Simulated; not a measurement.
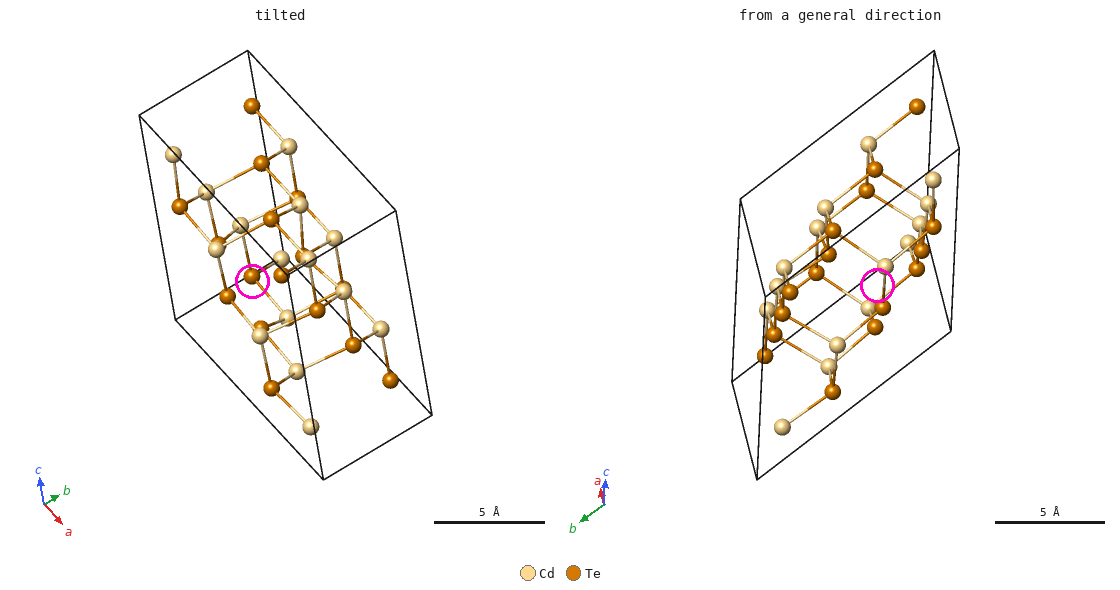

View slightly off an axis and from a general direction, drawn as a ball-and-stick model. The wireframe shows the supercell. The host is CdTe, in a cell of 32 sites, and the cell carries a charge of -2. A ring marks the defect's site.

**Describe the defect.**

A cadmium vacancy. Around the empty site lie four Te at about 2.6 to 2.7 Å.

Level of theory and settings: unnamed code, DFT PBE, scalar-relativistic, plane waves, PAW, plane-wave cutoff 420 eV, k-point mesh 2×2×2, Gaussian smearing of 0.01 eV, collinear spins.

**Is the defect spin-polarised?**

No net moment.

The atoms were relaxed in the host's cell with DFT PBE, scalar-relativistic, plane waves, PAW.

The PBE relaxation behind this (31 atoms in its input) took 3.9 min (wall time) on 4 threads of virtual AMD Turin (Zen 5), with a peak memory of 7 GiB. The machine was shared with other jobs. The program was a development build.
